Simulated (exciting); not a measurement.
# The F K edge of InF₃: the core exciton

InF₃ (space group R3̄c, No. 167); a = 5.410 Å and c = 14.378 Å. The absorbing F atom has two In at 2.05 Å as nearest neighbours. The F K edge comes from the Bethe–Salpeter equation on LDA bands in exciting, an all-electron program, with 41 empty bands on 3 × 3 × 3 k-points and a Lorentzian half width of 0.45 eV. One curve leaves out the interaction between the excited electron and the core hole.

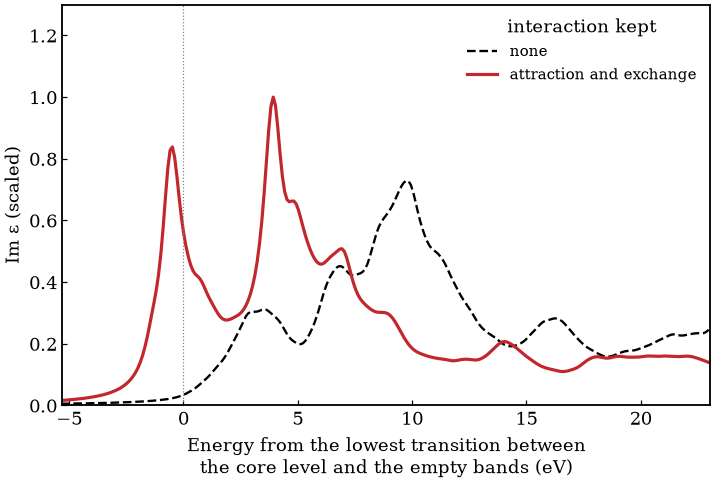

In the range drawn the curve without any interaction is highest at 9.8 eV, the one with the full interaction at 3.9 eV. Of the absorption drawn, the part below 3 eV rises from 7 to 29 %: the attraction between the electron and the hole moves weight down. The maximum at −0.5 eV lies under the onset: there the electron is bound to the core hole. On 27 k-points such energies aren't converged. Fine structure above the first lines is partly a ripple of the mesh. The computed onset is no measured edge energy, so only energy differences are shown.

Wall times in the study that this comes from, which may hold more runs than are used here (exciting, LDA, LAPW, InF3, 8 atoms, k-mesh 3×3×3), on shared hosts:

| run | empty bands | hardware | runs | wall time |
| --- | --- | --- | --- | --- |
| SCF | – | 4 MPI ranks of Arm Neoverse V1 | 2 | 94 s to 1.9 min each |
| core-level BSE | 41 | 4 MPI ranks of Arm Neoverse V1 | 1 | 18 min |
| independent-particle core spectrum, from stored matrix elements | 41 | 4 threads of Arm Neoverse V1 | 1 | 1.5 s |

Each time is that of one step. Some steps read the files of earlier runs, which need not all be listed here.
